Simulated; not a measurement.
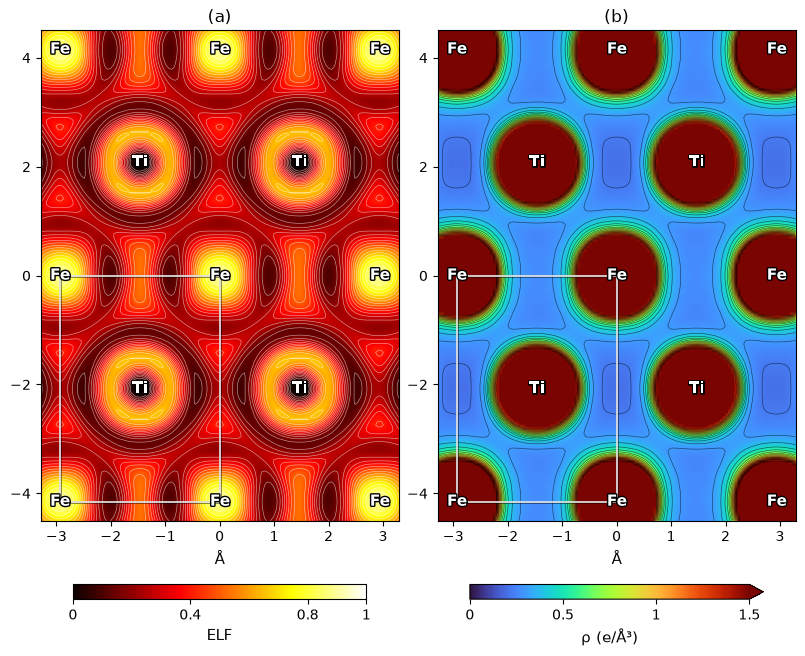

The picture shows: TiFe. (a) ELF; (b) valence electron density on the (101) plane of the conventional cell.

Space group Pm-3m; the program warned that a starting moment wasn't kept; spin-polarised, but the moments vanished.

Computed with an electronic-structure code, Kohn-Sham DFT of a periodic cell, PBE with D4, built-in PAW.

In a PAW calculation such maps are meaningful between the atoms, not at the nuclei.

Question: What does the map show?

Answer: The section cuts through Fe and Ti sites.
Ti–Fe (2.54 Å): the density is about 0.32 e/Å³ at the midpoint; the ELF is about 0.25 at the midpoint: no shared electron pair shows on this line.
Between the atoms the lowest density in this plane is 0.2 e/Å³.
The features right at Fe and Ti lie inside the PAW spheres, where the map follows smoothed inner orbitals and isn't to be read closely.

The PBE+D4 cell relaxation behind this (2 atoms in its input) needed 9.5 s (wall time) on 2 threads of Intel Xeon 6975P-C (Granite Rapids), with a peak memory of 0.4 GiB. The host was shared, and the program was a development build.
